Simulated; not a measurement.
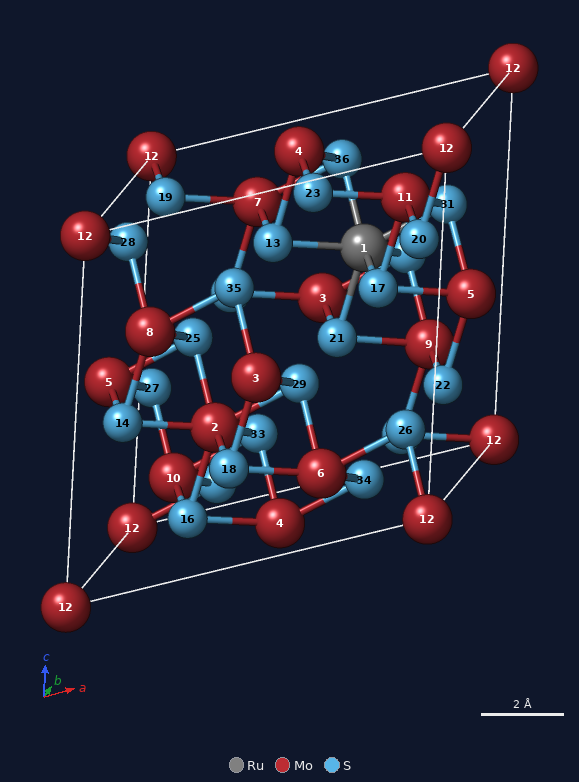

Fig. 1: The starting structure (ball-and-stick view of the cell of the calculation, seen slightly off an axis; atoms are numbered from 1 in the order of the input). An atom can appear more than once, as a periodic image. Near neighbours in the periodic cell (some may lie outside the picture): Ru has 6 S at 2.37 Å; Mo has 6 S at 2.40 to 2.41 Å; S has 2 Mo at 2.40 Å and 1 Ru at 2.37 Å; S has 3 Mo at 2.40 to 2.41 Å.

Geometry relaxation, with input and output: Mo11RuS24 (charge +1) (part 1 of 3)

- system: Mo11RuS24 (defect cell, 36 atoms in the cell, total charge +1)
- method: DFT PBE+D3(BJ), scalar-relativistic, plane waves, PAW, spin-polarised

The structure derives from a Materials Project entry. It belongs to a series of runs on one base structure; here: Ru on a Mo site (a), charge +1, atoms relaxed at the host's cell, started again with a moment of 3 μB. Figures and captions count atoms from 1; the log counts them from 0 in places.

**Input file**
```yaml
crystal:
  lattice:
    - [3.1495004717, 5.4550948355, -6.6456928154]
    - [3.1495004717, -5.4550948355, -6.6456928154]
    - [-6.2990009434, 0.0, -6.6456928154]
  atoms:
    - { symbol: Ru, position: [0.6666666667, 0.6666666667, 0.6666666667], spin: 3.0 }
    - { symbol: Mo, position: [0.3335120256, 0.3335120256, 0.3335120256] }
    - { symbol: Mo, position: [0.498915067, 1.0012698452, 0.4999936039] }
    - { symbol: Mo, position: [0.4999936039, 0.498915067, 0.0012698452] }
    - { symbol: Mo, position: [0.0012698452, 0.4999936039, 0.498915067] }
    - { symbol: Mo, position: [0.6666666667, 0.166467243, 0.1668660903] }
    - { symbol: Mo, position: [0.3320634881, 0.8344182663, 0.8333397295] }
    - { symbol: Mo, position: [0.166467243, 0.1668660903, 0.6666666667] }
    - { symbol: Mo, position: [0.8344182663, 0.8333397295, 0.3320634881] }
    - { symbol: Mo, position: [0.1668660903, 0.6666666667, 0.166467243] }
    - { symbol: Mo, position: [0.8333397295, 0.3320634881, 0.8344182663] }
    - { symbol: Mo, position: [-0.0001786922, -0.0001786922, -0.0001786922] }
    - { symbol: S, position: [0.4241990989, 0.5889645511, 0.7540494744] }
    - { symbol: S, position: [0.087825189, 0.2546771066, 0.421296009] }
    - { symbol: S, position: [0.2543227763, 0.9216153843, 0.5878524902] }
    - { symbol: S, position: [0.2546771066, 0.421296009, 0.087825189] }
    - { symbol: S, position: [0.7540494744, 0.4241990989, 0.5889645511] }
    - { symbol: S, position: [0.421296009, 0.087825189, 0.2546771066] }
    - { symbol: S, position: [0.088012603, 0.7540057329, 0.9211309588] }
    - { symbol: S, position: [0.9211309588, 0.088012603, 0.7540057329] }
    - { symbol: S, position: [0.5889645511, 0.7540494744, 0.4241990989] }
    - { symbol: S, position: [0.9216153843, 0.5878524902, 0.2543227763] }
    - { symbol: S, position: [0.5878524902, 0.2543227763, 0.9216153843] }
    - { symbol: S, position: [0.7540057329, 0.9211309588, 0.088012603] }
    - { symbol: S, position: [0.2453207303, 0.4122023745, 0.5793276004] }
    - { symbol: S, position: [0.9120373244, 0.0786562268, 0.2455081443] }
    - { symbol: S, position: [0.0790105571, 0.7454808431, 0.411717949] }
    - { symbol: S, position: [0.0786562268, 0.2455081443, 0.9120373244] }
    - { symbol: S, position: [0.5793276004, 0.2453207303, 0.4122023745] }
    - { symbol: S, position: [0.2455081443, 0.9120373244, 0.0786562268] }
    - { symbol: S, position: [0.9091342345, 0.5792838589, 0.7443687823] }
    - { symbol: S, position: [0.7443687823, 0.9091342345, 0.5792838589] }
    - { symbol: S, position: [0.4122023745, 0.5793276004, 0.2453207303] }
    - { symbol: S, position: [0.7454808431, 0.411717949, 0.0790105571] }
    - { symbol: S, position: [0.411717949, 0.0790105571, 0.7454808431] }
    - { symbol: S, position: [0.5792838589, 0.7443687823, 0.9091342345] }
  host:
    lattice:
      - [3.1495004717, 0.0, 0.0]
      - [-1.5747502359, 2.7275474177, 0.0]
      - [0.0, 0.0, 6.6456928154]
    atoms:
      - { symbol: Mo, position: [0.0, 0.0, 0.0] }
      - { symbol: S, position: [0.3333333333, 0.6666666667, 0.2357581878] }
      - { symbol: S, position: [0.3333333333, 0.6666666667, 0.7642418122] }
total_charge: 1
basis:
  ecutwfc: 420
  xc_grid: 2
kpoints:
  mp_grid: { grid: [2, 2, 2], shift: [0.5, 0.5, 0.5] }
hamiltonian:
  xc: pbe
  dispersion: d3bj
scf:
  occupations: { method: gaussian, width: 0.01 }
output:
  forces: true
  stress: false
  eigenvalues: true
  populations: true
  charged_corrections:
    defect_position: [0.66666667, 0.66666667, 0.66666667]
    epsilon: [[14.1212, 0.0, 0.0], [0.0, 14.1212, 0.0], [0.0, 0.0, 4.6966]]
  write_density: true
  write_potential: true
  elf: true
  volumetric_format: npy
magnetization:
  spin_polarized: true
relax:
  adjacent_minimum: "off"
  f_tol: 0.025
  max_steps: 45
```

Machine: 4 threads of AMD EPYC 7571, 32 GiB of memory available, shared host.

Run as:
```bash
dft run input.yaml --threads 4 --pin off --max-ram 10240MiB --backend cpu --events-out ev --progress --plain --runs-dir out
```

**The program's output**
```
Engine: dft, x86_64-unknown-linux-gnu
Pseudopotentials: kind: paw
Pseudopotential: Ru, paw, valence charge 16, recommended cutoff 420 eV (normal), Ru.paw
Pseudopotential: Mo, paw, valence charge 14, recommended cutoff 420 eV (normal), Mo.paw
Pseudopotential: S, paw, valence charge 6, recommended cutoff 420 eV (normal), S.paw
Functional definition: PBE
  parameter kappa = 0.804
  parameter beta = 0.06672455060314922
  exchange = pbe_x(kappa = kappa, mu = beta*pi^2/3)
  correlation = pbe_c(beta = beta)
Crystal: 36 atoms, lattice volume = 685.071 Å³
Basis set: ecut = 420 eV, 13397 PW (Γ), exchange–correlation on 128×128×128 points (8 copies of the dense FFT grid, shifted against one another)
Bands: 194, of which v1, the nominal top of the filled ones, is band 157 counted from 1 (156 counted from 0)
Symmetry: 6 space group operations
Space group: R32 (ITA 155), of the structure as read, at distance tolerance 8.8e-5 Å
Magnetic group: BNS 155.45 (UNI 1275), of the structure as read, at distance tolerance 8.8e-5 Å
k-points: 2 of 8
Non-local potential: Ru, projectors of the file, l = 0: 3, l = 1: 2, l = 2: 2, l = 3: 1
Non-local potential: Mo, projectors of the file, l = 0: 3, l = 1: 2, l = 2: 2, l = 3: 1
Non-local potential: S, projectors of the file, l = 0: 2, l = 1: 2, l = 2: 2
PAW form: soft (Blöchl's): semilocal exchange-correlation on the pseudo side does not see the compensation charge
PAW one-centre angular grid: Ru, 590 points (default); XC on 64 Gauss nodes
PAW one-centre angular grid: Mo, 590 points (default); XC on 64 Gauss nodes
PAW one-centre angular grid: S, 110 points (default); XC on 64 Gauss nodes
Initial density: superposition of atomic densities (chi_scale 0.1, normalization cell)
Starting moments: Σ|m| = 3 μB on 1 of 36 sites
Initial wavefunctions: pseudopotential atomic-orbital guess
Functional: x = pbe(κ = 0.804, μ = 0.2195149727645171), c = pbe(β = 0.06672455060314922)
SCF iter   1: F=—  HF=-82109.543753 eV  |F-HF|=—  |Δ(HF+E_count)|=         —  Δρ=4.18e-2 (↑4.18e-2 ↓3.81e-2)  dr2=5.75e1  dr2_m=5.51e-1  M=1.000 μB ∫|m|=2.275 μB  β_m=0.30  ethr=3.10e-3  ⟨swp⟩=6.5  Hψ=3095  notcnv=0  defer=20
Mixer restart at iter 1: flushing history
preconditioner: auto → Resta (q_TF=auto, 2.394 Å⁻¹)  ε∞=7.2  [insulator: Δε(μ)=0.017 eV  Ē_g=8.418 eV  σ=0.010 eV  W_gap=0.64  n_scr=160 (ndim 8)  ℏωp=20.9 eV  f_vac=0.054  D(μ)=41.08/eV (n_scr^D=414)  ε∞_Penn≈7.2]
spin=Collinear: Resta preconditioning applied to the charge; magnetization (m = ρ↑ − ρ↓) channel mixes plain (no charge-response kernel on spin).
SCF iter   2: F=—  HF=-82099.463252 eV  |F-HF|=—  |Δ(HF+E_count)|=    1.01e1  Δρ=2.17e-2 (↑2.17e-2 ↓1.92e-2)  dr2=1.18e1  dr2_m=3.42e-1  M=1.000 μB ∫|m|=2.085 μB  β_m=0.40  ethr=3.10e-3  ⟨swp⟩=4.0  Hψ=1717  notcnv=0  defer=128
SCF iter   3: F=—  HF=-82097.339113 eV  |F-HF|=—  |Δ(HF+E_count)|=    2.12e0  Δρ=1.04e-2 (↑1.02e-2 ↓1.04e-2)  dr2=3.35e0  dr2_m=1.76e-1  M=1.000 μB ∫|m|=1.739 μB  β_m=0.69  ethr=3.10e-3  ⟨swp⟩=2.2  Hψ=1118  notcnv=0  defer=128
SCF iter   4: F=—  HF=-82097.240727 eV  |F-HF|=—  |Δ(HF+E_count)|=   9.84e-2  Δρ=5.41e-3 (↑5.41e-3 ↓3.47e-3)  dr2=6.65e-1  dr2_m=5.23e-2  M=1.000 μB ∫|m|=1.297 μB  β_m=0.67  ethr=1.07e-3  ⟨swp⟩=2.5  Hψ=1368  notcnv=0  defer=124
SCF iter   5: F=—  HF=-82097.285621 eV  |F-HF|=—  |Δ(HF+E_count)|=   4.49e-2  Δρ=3.19e-3 (↑2.99e-3 ↓3.19e-3)  dr2=3.80e-1  dr2_m=2.65e-2  M=0.987 μB ∫|m|=1.177 μB  β_m=0.65  ethr=2.13e-4  ⟨swp⟩=3.2  Hψ=1136  notcnv=0  defer=124
SCF iter   6: F=—  HF=-82097.303462 eV  |F-HF|=—  |Δ(HF+E_count)|=   1.78e-2  Δρ=2.08e-3 (↑1.20e-3 ↓2.08e-3)  dr2=3.05e-2  dr2_m=1.48e-2  M=0.823 μB ∫|m|=0.983 μB  β_m=0.75  ethr=1.21e-4  ⟨swp⟩=2.8  Hψ=1079  notcnv=0  defer=124
SCF iter   7: F=—  HF=-82097.389417 eV  |F-HF|=—  |Δ(HF+E_count)|=         —  Δρ=3.52e-3 (↑3.52e-3 ↓3.11e-3)  dr2=1.34e-2  dr2_m=6.79e-2  M=0.049 μB ∫|m|=0.256 μB  β_m=0.75  ethr=9.74e-6  ⟨swp⟩=3.5  Hψ=1432  notcnv=0  defer=124
Mixer restart at iter 7: flushing history
SCF iter   8: F=—  HF=-82097.390698 eV  |F-HF|=—  |Δ(HF+E_count)|=   1.28e-3  Δρ=1.52e-3 (↑1.33e-3 ↓1.52e-3)  dr2=2.20e-2  dr2_m=1.07e-2  M=0.000 μB ∫|m|=0.116 μB  β_m=0.87  ethr=4.29e-6  ⟨swp⟩=3.5  Hψ=1674  notcnv=0  defer=125
SCF iter   9: F=—  HF=-82097.396964 eV  |F-HF|=—  |Δ(HF+E_count)|=   6.27e-3  Δρ=1.11e-3 (↑1.11e-3 ↓1.06e-3)  dr2=7.53e-2  dr2_m=7.88e-4  M=0.000 μB ∫|m|=0.049 μB  β_m=0.73  ethr=4.29e-6  ⟨swp⟩=3.2  Hψ=1433  notcnv=0  defer=125
SCF iter  10: F=—  HF=-82097.389476 eV  |F-HF|=—  |Δ(HF+E_count)|=   7.49e-3  Δρ=1.77e-4 (↑1.77e-4 ↓1.76e-4)  dr2=1.74e-3  dr2_m=1.93e-5  M=0.000 μB ∫|m|=0.020 μB  β_m=0.59  ethr=4.29e-6  ⟨swp⟩=2.8  Hψ=1283  notcnv=0  defer=125
SCF iter  11: F=—  HF=-82097.389325 eV  |F-HF|=—  |Δ(HF+E_count)|=   1.51e-4  Δρ=5.73e-5 (↑5.73e-5 ↓5.39e-5)  dr2=4.96e-5  dr2_m=1.38e-5  M=0.000 μB ∫|m|=0.016 μB  β_m=0.76  ethr=5.55e-7  ⟨swp⟩=2.0  Hψ=1402  notcnv=0  defer=125
SCF iter  12: F=—  HF=-82097.389397 eV  |F-HF|=—  |Δ(HF+E_count)|=   7.15e-5  Δρ=3.68e-5 (↑2.19e-5 ↓3.68e-5)  dr2=4.31e-5  dr2_m=2.35e-6  M=0.000 μB ∫|m|=0.008 μB  β_m=0.83  ethr=1.58e-8  ⟨swp⟩=3.5  Hψ=1449  notcnv=0  defer=123
SCF iter  13: F=—  HF=-82097.389431 eV  |F-HF|=—  |Δ(HF+E_count)|=   3.41e-5  Δρ=1.72e-5 (↑1.72e-5 ↓1.51e-5)  dr2=8.83e-6  dr2_m=9.31e-7  M=0.000 μB ∫|m|=0.001 μB  β_m=0.84  ethr=1.38e-8  ⟨swp⟩=2.0  Hψ=1212  notcnv=0  defer=123
SCF iter  14: F=—  HF=-82097.389433 eV  |F-HF|=—  |Δ(HF+E_count)|=   2.63e-6  Δρ=1.28e-5 (↑1.13e-5 ↓1.28e-5)  dr2=9.59e-6  dr2_m=9.08e-8  M=0.000 μB ∫|m|=0.001 μB  β_m=0.70  ethr=2.82e-9  ⟨swp⟩=2.0  Hψ=1223  notcnv=0  defer=123
SCF iter  15: F=-82097.389432 eV  HF=-82097.389433 eV  |F-HF|=1.05e-6  |Δ(HF+E_count)|=   2.67e-7  Δρ=5.69e-6 (↑4.25e-6 ↓5.69e-6)  dr2=1.46e-6  dr2_m=2.60e-8  M=-0.000 μB ∫|m|=0.001 μB  ethr=2.82e-9  ⟨swp⟩=16.0  Hψ=6608  notcnv=0
WARN: the starting moments were not kept: the SCF closed with an absolute magnetisation of 5.1e-4 μB, where they sum to 3 μB in size (1 site). That is at most 0.1 of that sum. Measured as dr2_m measures the in/out step, that magnetisation stands 1.0e-8 eV from none, at or under the dr2_threshold of 1.6e-5 eV: it is no larger than a step whose dr2_m would equal this threshold. The system may hold no moment; this SCF shows only that its start led to no more than that. To try another start: raise the starting moments (crystal.atoms[].spin, magnetization.per_species, magnetization.initial_magnetization, or on a non-collinear deck that types none of these the spinor_matrix: blocks that start its atoms; where the total moment is fixed, keep their sum and leave initial_magnetization as it is; typed ones take the place of any that the run laid by itself, positive ones on a crystal's lanthanoids without a Hubbard term where scf.initial_density.shell_occupations: [] is typed) or, if the notice of its spin-set hold's release reads "site moments contracting" or "site moments show no strong build", lengthen the hold (scf.mixing.spin_hold: { on: { confirm: 4 } }). Each may lead to a state that holds a moment. A second SCF, from the converged charge density, with the starting moments and any scf.initial_density.shell_occupations laid on it anew, would have followed, and was not run: the deck does not ask for one (magnetization.retry_lost_moments is false, the default). To let it run, set magnetization.retry_lost_moments: true and run the deck again, where that key's refused combinations let it; where memory then withholds it, that run's warning says so.
SCF 1 converged in 15 iterations: F = -82097.389432 eV  dr2 = 1.46e-6
  greatest PAW one-centre occupation: 0.998 electrons in one spin orbital (limit 2), on the Mo atom at site 9 (counted from 0), in its partial waves of l = 0
relax step   1: F+E_penalty+E_count = -82097.38943201 eV  Δ(F+E_penalty+E_count) = +0.000e0 eV  max|allowed force component| = 8.536e-3 eV/Å  Δτ_max = 0.0000 Å  (15 SCF iters, dr2 threshold 1.56e-5 eV, accepted)
Initial density: handed on by an earlier stage of this run
Starting moments: Σ|m| = 3 μB on 1 of 36 sites; this step starts from the density that it was given
Initial wavefunctions: those handed on with the density
iter 1 solved again at ethr=4.29e-10 eV; its pass at ethr=3.10e-3 eV (dr2=1.34e-6 eV) is discarded
SCF iter   1: F=—  HF=-82097.389433 eV  |F-HF|=—  |Δ(HF+E_count)|=         —  Δρ=4.97e-6 (↑4.53e-6 ↓4.97e-6)  dr2=1.34e-6  dr2_m=3.51e-8  M=-0.000 μB ∫|m|=0.000 μB  β_m=0.65  ethr=4.29e-10  ⟨swp⟩=1.0  Hψ=1824  notcnv=0
preconditioner: auto → Resta (q_TF=auto, 2.394 Å⁻¹)  ε∞=8.3  [insulator: Δε(μ)=0.086 eV  Ē_g=7.714 eV  σ=0.010 eV  W_gap=1.00  n_scr=160 (ndim 8)  ℏωp=20.9 eV  f_vac=0.091  D(μ)=0.00/eV (n_scr^D=0)  ε∞_Penn≈8.3]
spin=Collinear: Resta preconditioning applied to the charge; magnetization (m = ρ↑ − ρ↓) channel mixes plain (no charge-response kernel on spin).
SCF iter   2: F=—  HF=-82097.389433 eV  |F-HF|=—  |Δ(HF+E_count)|=   1.72e-7  Δρ=5.18e-6 (↑5.18e-6 ↓5.06e-6)  dr2=1.81e-6  dr2_m=1.01e-8  M=-0.000 μB ∫|m|=0.000 μB  β_m=0.30  ethr=4.29e-10  ⟨swp⟩=2.0  Hψ=1268  notcnv=0
SCF iter   3: F=—  HF=-82097.389433 eV  |F-HF|=—  |Δ(HF+E_count)|=   1.89e-7  Δρ=1.95e-6 (↑1.65e-6 ↓1.95e-6)  dr2=9.49e-8  dr2_m=1.28e-8  M=-0.000 μB ∫|m|=0.000 μB  β_m=0.65  ethr=4.29e-10  ⟨swp⟩=2.0  Hψ=924  notcnv=0
SCF iter   4: F=-82097.389433 eV  HF=-82097.389433 eV  |F-HF|=2.20e-8  |Δ(HF+E_count)|=   1.21e-7  Δρ=7.38e-7 (↑7.38e-7 ↓6.14e-7)  dr2=3.56e-8  dr2_m=8.64e-11  M=0.000 μB ∫|m|=0.000 μB  ethr=3.03e-11  ⟨swp⟩=6.0  Hψ=4906  notcnv=0
the starting moments were not kept: the SCF closed with an absolute magnetisation of 2.3e-5 μB, where they sum to 3 μB in size (1 site). That is at most 0.1 of that sum. Measured as dr2_m measures the in/out step, that magnetisation stands 2.5e-11 eV from none, at or under the dr2_threshold of 1.0e-7 eV: it is no larger than a step whose dr2_m would equal this threshold.
SCF 2 converged in 4 iterations: F = -82097.389433 eV  dr2 = 3.56e-8
relax step   2: F+E_penalty+E_count = -82097.38943312 eV  Δ(F+E_penalty+E_count) = -1.112e-6 eV  max|allowed force component| = 8.445e-3 eV/Å  Δτ_max = 0.0000 Å  (4 SCF iters, accepted)
```

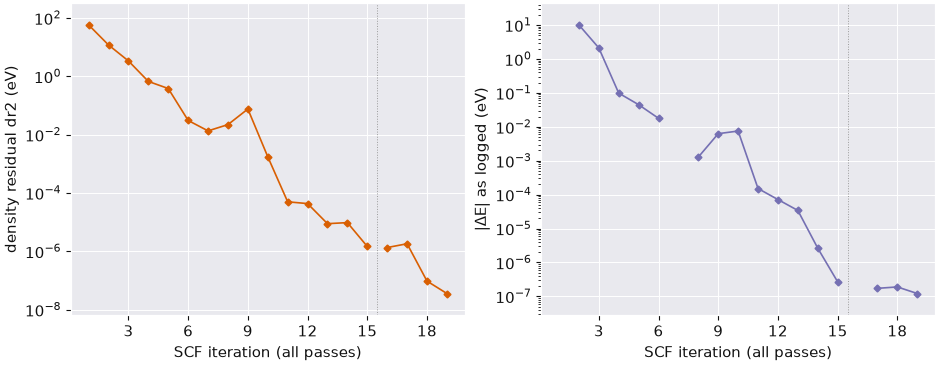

Fig. 2: Convergence of the self-consistent field: density residual dr2 and size of the energy change against the SCF iteration. The dotted lines part the SCF passes of the relaxation: geometry steps, rejected trials and re-solves on a re-selected basis. The passes take 15 and 4 iterations.

```
SCF converged after 4 iterations
Magnetization: 0.0000 μB (156.5000 up, 156.5000 down)
Absolute magnetization: 0.0000 μB (∫|ρ↑−ρ↓|, with the PAW one-centre terms)
Spin contamination: 0.0000 ħ² per cell (⟨S²⟩ above its minimum at these occupations)
Per-site moments (μB) at R_I (Å): [(5.3068722104895865e-6, 0.9788528290874604), (-1.2838233331390402e-6, 0.9920955319350693), (3.043220180021884e-7, 0.9887447509021099), (3.0432201774143724e-7, 0.9887447509021096), (3.0432201769731005e-7, 0.9887447509021097), (1.5903730470427318e-7, 0.9905275791721523), (3.043220178482372e-7, 0.9887447509021101), (1.59037304679169e-7, 0.9905275791721518), (3.043220179038639e-7, 0.9887447509021107), (1.5903730463562995e-7, 0.9905275791721521), (3.043220180294086e-7, 0.9887447509021104), (-1.2838233330909202e-6, 0.9920955319350687), (-2.1205646149880567e-7, 0.9788528290874604), (6.108631309284536e-8, 0.9887447509021097), (-2.2677144228074134e-7, 0.989495987316353), (6.108631297192538e-8, 0.9887447509021096), (-2.1205646149708262e-7, 0.978852829087461), (6.108631305545407e-8, 0.9887447509021099), (5.8451619029940895e-8, 0.9892262054217209), (5.845161904237592e-8, 0.9892262054217205), (-2.1205646147033183e-7, 0.9788528290874614), (-2.2677144228395859e-7, 0.9894959873163528), (-2.2677144221313594e-7, 0.9894959873163522), (5.8451619025516795e-8, 0.9892262054217207), (5.845161892454691e-8, 0.9892262054217201), (6.108631315991006e-8, 0.9887447509021107), (-2.2677144229182943e-7, 0.9894959873163522), (6.10863130509517e-8, 0.9887447509021104), (5.84516190229579e-8, 0.9892262054217209), (6.108631299058085e-8, 0.9887447509021101), (-2.120564614223642e-7, 0.9788528290874609), (-2.120564615339006e-7, 0.9788528290874614), (5.8451619100561876e-8, 0.9892262054217201), (-2.2677144233036866e-7, 0.9894959873163528), (-2.2677144210536325e-7, 0.9894959873163525), (-2.120564615265069e-7, 0.9788528290874606)]
Free energy (F): -82097.389433 eV
Harris-Foulkes:  -82097.389433 eV  (|F-HF|=2.20e-8)
Internal energy: -82097.389433 eV  (E = F + TS)
```

Time and hardware: the PBE+D3(BJ) relaxation behind this (36 atoms in its input) took 3.8 min (wall time) on 4 threads of AMD EPYC 7571. The machine was shared, and the program was a development build.
